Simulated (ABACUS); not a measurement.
System: rocksalt NaCl, space group Fm-3m, 2 atoms in the primitive cell. The cell is scaled uniformly. Level of theory: HLE16, SG15 ONCV 1.2 PBE, no spin polarisation, no spin-orbit coupling, 6×6×6 k mesh, 1211 eV cutoff, Fermi-Dirac smearing of 0.05 eV; code ABACUS.

At a = 5.625 Å the lowest conduction levels at the points plotted lie 7.63 eV (Γ), 9.63 eV (L) and 9.69 eV (X) above the valence top at Γ.

How does each level move from a = 5.474 Å to a = 5.698 Å?

Answer. Γ falls by 0.48 eV, L falls by 0.18 eV and X falls by 0.31 eV. Straight lines against ln V have slopes of −4.0 eV at Γ, −1.4 eV at L and −2.6 eV at X. The lowest is the one at Γ, over the whole range, so among these points the gap stays direct.

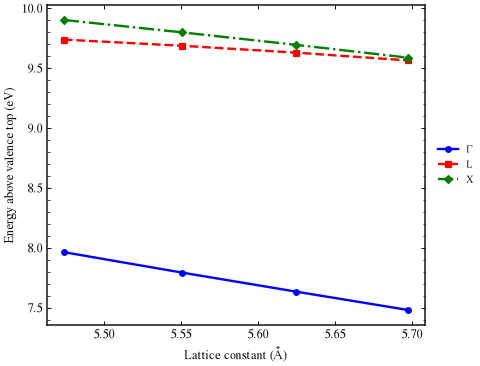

Lowest conduction level at each named k point, counted from the valence-band top at Γ.

| cell | Γ (eV) | L (eV) | X (eV) |
| --- | --- | --- | --- |
| a = 5.474 Å | 7.96 | 9.74 | 9.90 |
| a = 5.551 Å | 7.79 | 9.69 | 9.80 |
| a = 5.625 Å | 7.63 | 9.63 | 9.69 |
| a = 5.698 Å | 7.48 | 9.56 | 9.59 |

The potentials were made for a functional far from this one. The potentials were made for another functional. The cell is a database's computed one, not the measured one.

Run times: 4 timed runs behind this (HLE16 equation of state; inputs of 2 atoms) took 2.2 to 2.3 s of wall time each, on 4 MPI ranks of AMD EPYC 9R45 (Zen 5). Launch command: `OMP_NUM_THREADS=1 mpirun -np 4 abacus > log`. The hosts were shared with other jobs, which can slow a run.
